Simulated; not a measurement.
# AlP (F-43m): P_Al, q = 0, part 2 of 2

One charge state (0) of a antisite in AlP (F-43m), run in a cell of 64 host atoms with 1 Al taken out and 1 P put in.

Plane-wave PAW DFT, LDA; relaxation and single points of a defect supercell.

So far: Starting point; Geometry, LDA.

## 3. Single point

Level of this step: plane-wave PAW DFT, LDA; single point of a neutral defect supercell on the structure relaxed with LDA.

The relaxed structure is kept and the sampling changed to a 2×2×2 shifted mesh. This run also reports how far each state near the gap is spread.

The sampling is now a 2×2×2 shifted mesh.

Contents of q0.point/input.yaml:

```yaml
crystal:
  checkpoint: "../q0.relax_smeared.run"
  host: checkpoint
basis:
  ecutwfc: 420
  xc_grid: 2
hamiltonian:
  xc: lda
kpoints:
  mp_grid: { grid: [2, 2, 2], shift: [0.5, 0.5, 0.5] }
scf:
  occupations: { method: fermi_dirac, width: 0.01 }
  max_iter: 60
output:
  forces: true
  eigenvalues: true
  charged_corrections:
    epsilon: 8.31
    static_epsilon: 10.54
    defect_position: [0.5, 0.5, 0.5]
  eigenstates: { localisation: true }
  populations: true
  band_densities: [{ bands: [v1, v1] }, { bands: [c1, c1] }]
  write_density: true
  write_potential: true
  volumetric_format: npy
checkpoint:
  write: "../q0.point.run"
  compress: false
  write_wavefunctions: false
  write_every: 100000
```

The run is started by

```console
> dft run input.yaml --threads 4 --pin off --max-ram 9420MiB --backend cpu --events-out ev --progress --plain --runs-dir out
```

Numbers of over 12 decimals in the logs are rounded to 6 here.

Log:

```text
[...]
crystal.checkpoint: the structure is that of <dir>, a `relax` run, at its step 4: its result, under lda at a charge of 0 e; 64 atoms read, 0 with a starting moment; no density is read with it (checkpoint.read); crystal.structure_sha256 for this input is
[...]
Crystal: 64 atoms, lattice volume = 1283.528 Å³
Basis set: ecut = 420 eV, 25173 PW (Γ), exchange–correlation on 150×150×150 points (8 copies of the dense FFT grid, shifted against one another)
Bands: 193, of which v1, the nominal top of the filled ones, is band 129 counted from 1 (128 counted from 0)
Symmetry: 1 space group operations
[...]
k-points: 4 of 8 (time reversal used)
[...]
SCF iter   1: F=—  HF=-39891.624441 eV  |F-HF|=—  |Δ(HF+E_count)|=         —  Δρ=4.72e-3  dr2=3.82e-1  ethr=1.77e-3  ⟨swp⟩=8.0  Hψ=4148  notcnv=0  defer=132
[...]
SCF iter   8: F=-39891.506618 eV  HF=-39891.506618 eV  |F-HF|=1.58e-8  |Δ(HF+E_count)|=   3.39e-8  Δρ=7.66e-7  dr2=2.11e-8  ethr=3.88e-11  ⟨swp⟩=24.0  Hψ=7463  notcnv=0
SCF 1 converged in 8 iterations: F = -39891.506618 eV  dr2 = 2.11e-8
[...]
SCF converged after 8 iterations
Free energy (F): -39891.506618 eV
[...]
Internal energy: -39891.506618 eV  (E = F + TS)
E sigma→0 (E₀):  -39891.506618 eV
Fermi energy:    6.518400 eV
[...]
--- Forces (eV/Å), atoms counted from 1 ---
  atom   1  Al    -0.00038388     0.00073018    -0.00017921
  atom   2  Al    -0.03501676    -0.00167329     0.00211205
  [... 5 atoms left out ...]
  atom   8  P      0.01787758     0.02361631    -0.01744982
  [... 10 atoms left out ...]
  atom  19  Al    -0.00786453    -0.00959673    -0.03125519
  [... 11 atoms left out ...]
  atom  31  P      0.01260173    -0.01350648     0.01725076
  [... 2 atoms left out ...]
  atom  34  Al     0.02593695    -0.00941620     0.00530710
  [... 9 atoms left out ...]
  atom  44  Al     0.00603460    -0.02748090     0.00712772
  [... 1 atom left out ...]
  atom  46  P     -0.01411395    -0.00472377    -0.00638462
  [... 3 atoms left out ...]
  atom  50  Al    -0.02816587    -0.00690208    -0.00531857
  atom  51  Al     0.00673015    -0.01057830     0.02792191
  [... 1 atom left out ...]
  atom  53  P     -0.01740795     0.01698693     0.00869828
  [... 3 atoms left out ...]
  atom  57  P      0.00081091    -0.00699894    -0.00206193
  [... 7 atoms left out ...]
  max |Σ_I F_I| component: 3.91e-5 eV/Å
--- Band table (eV) ---
[...]
[... further k-points left out ...]
--- Löwdin populations: 64 sites ---
  site symbol       q [e]
     0     Al      2.6271
     1     Al      2.6249
  [... 5 atoms left out ...]
     7      P      5.2078
  [... 10 atoms left out ...]
    18     Al      2.6318
  [... 11 atoms left out ...]
    30      P      5.2073
  [... 2 atoms left out ...]
    33     Al      2.6318
  [... 9 atoms left out ...]
    43     Al      2.6319
  [... 1 atom left out ...]
    45      P      5.2064
  [... 3 atoms left out ...]
    49     Al      2.6318
    50     Al      2.6318
  [... 1 atom left out ...]
    52      P      5.2060
  [... 3 atoms left out ...]
    56      P      4.7942
  [... 7 atoms left out ...]
  spilling = 0.007849 (of n_electrons = 258.000000)
--- Band densities, each state counted as filled ---
  window                                       electrons  max residual (eV)  cut levels
  bands: [v1, v1]                               2.000000             3.1e-9           0
  bands: [c1, c1]                               2.000000             4.5e-4           2
```

Elapsed: 81 s, on 4 threads of Arm Neoverse V1, shared host; peak memory 4.2 GiB; 5.3 min of CPU time.

Under LDA at a 2×2×2 shifted mesh the largest force component on this structure is 0.05 eV/Å.

From eigenstates.tsv, first k-point; energies on the run's zero. The participation number counts the atoms that a state is spread over, of 64; bands count from 0.

```
spin  band  energy (eV)  occupation  participation  largest share on  share
both   123        4.530        2.00           42.0               P22   0.06
both   124        4.530        2.00           42.0               P39   0.06
both   125        4.575        2.00           44.9               P29   0.03
both   126        4.848        2.00           49.1               P62   0.03
both   127        4.848        2.00           49.1               P61   0.03
both   128        6.203        2.00           14.3               P57   0.13
both   129        6.842        0.00           49.1               P57   0.07
both   130        6.843        0.00           49.3               P57   0.07
both   131        6.920        0.00           39.1               P57   0.08
both   132        7.441        0.00           33.5               P57   0.11
both   133        7.442        0.00           33.5               P57   0.11
```

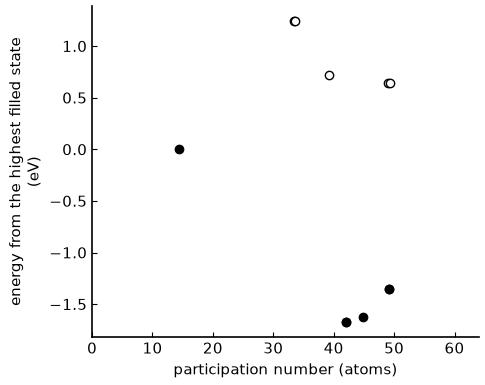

States next to the filling edge at the first k-point: energy against spread. Filled marks are occupied, open marks empty.

Under LDA at the first k-point of a 2×2×2 shifted mesh, the highest filled state is spread over 14 of 64 atoms, and the lowest empty one, 0.64 eV above it, is spread over 49 of 64 atoms.

Valence electrons by atom (Löwdin), nearest atoms first, with the excess over far atoms of the same element, which can also hold differences between inequivalent host sites (the log counts sites from 0):

```
atom  distance from the centre (Å)  electrons  excess
 P57                          0.01      4.794  -0.520
 P53                          2.36      5.206  -0.108
  P8                          2.37      5.208  -0.106
 P46                          2.37      5.206  -0.108
 P31                          2.38      5.207  -0.107
Al34                          3.83      2.632   0.004
Al51                          3.83      2.632   0.004
Al19                          3.83      2.632   0.004
```

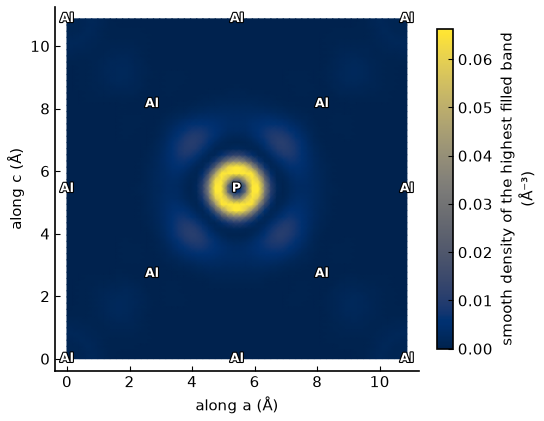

Smooth density of the highest filled band in the ac plane at fractional y = 0.500, through the centre, with atoms of Al and P within 0.45 Å of it.

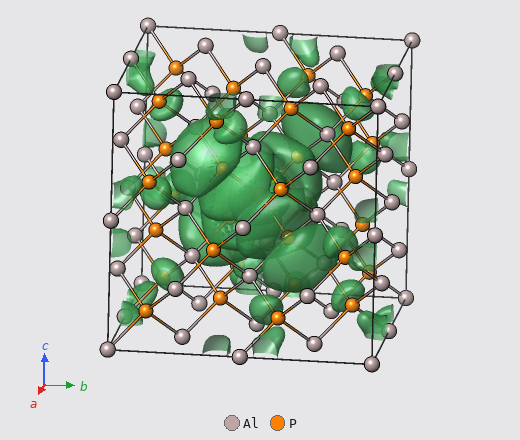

Surface of smooth density of the highest filled band = 0.0028 Å⁻³, which holds about 70 % of the integral of its size. Bonds to atoms that aren't drawn are left out.

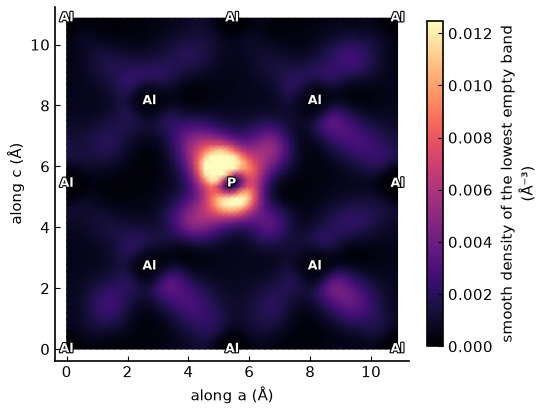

Smooth density of the lowest empty band in the ac plane at fractional y = 0.500, through the centre, with atoms of Al and P within 0.45 Å of it.

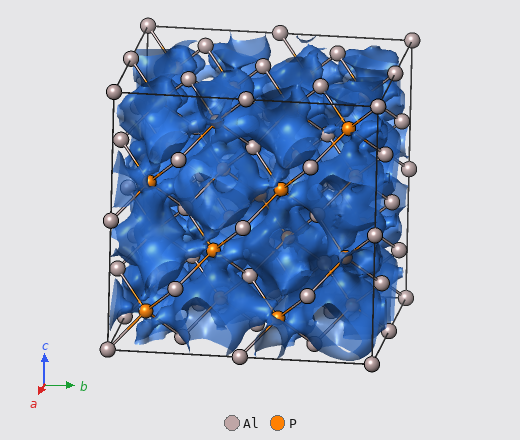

Surface of smooth density of the lowest empty band = 0.0014 Å⁻³, which holds about 70 % of the integral of its size. Bonds to atoms that aren't drawn are left out.

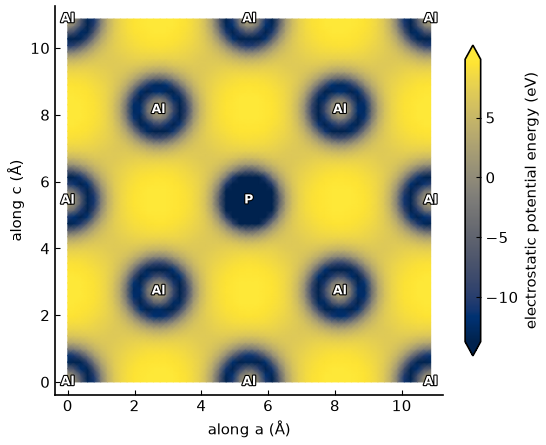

Electrostatic potential energy in the ac plane at fractional y = 0.500, through the centre, with atoms of Al and P within 0.45 Å of it. With pseudopotentials it is smooth inside the atoms' cores, unlike the true potential.

## 4. Outcome

```yaml
charge: 0
total_moment: none, the run has no spin polarisation
energy_gained_in_the_first_finished_relaxation_of_this_state_as_set_up: 0.84 eV, from the randomly displaced start
largest_displacement_from_the_ideal_sites: 0.02 Å
neighbours_of_p57: P 2.37, P 2.37, P 2.37, P 2.37, Al 3.84, Al 3.84, Al 3.84, Al 3.84, Al 3.84, Al 3.84, Al 3.84, Al 3.84, Al 3.84, Al 3.84 Å
move_of_p57_off_its_site: 0.00 Å
highest_filled_state_at_the_first_k_point: spread over 14 of 64 atoms
lowest_empty_state_at_the_first_k_point: 0.64 eV above it, spread over 49 of 64 atoms
```

**Reading.** At charge 0 the cell relaxes by 0.84 eV from its start (a figure that depends in part on that start) in its first finished relaxation; after the last one (LDA) atoms stand up to 0.02 Å from the ideal sites; at the first k-point the highest filled state is spread over 14 of 64 atoms and the lowest empty one lies 0.64 eV above it. place-levels (LDA) holds charge 0 at 0 μB (lowest) and 2 μB (0.51 eV over the lowest), and puts (+1/0) at 1.06 eV above the valence top, with a gap of 1.42 eV. The energy fell by 0.844 eV from the randomly displaced start; against the sites as typed, P8 ends farthest off, by 0.02 Å, once the mean shift is taken out. Keep in mind: LDA makes the gap too small and tends to spread out bound carriers.

[Logs are printed without paths, hosts, clocks, repeated set-up lines and the standing remarks that a program may print on its own settings, such as how far it seeks lower states.]

[Hosts, paths, dates, database ids (printed as entryN), source tags and the programs' standing remarks are cut or masked in the printed files.]

[A defect's name tells the site on which it was built; relaxed atoms can leave that site.]

[For some hosts the program warned that the k-mesh of the response run may be too coarse for force constants and the static dielectric constant; such warnings are not shown here.]
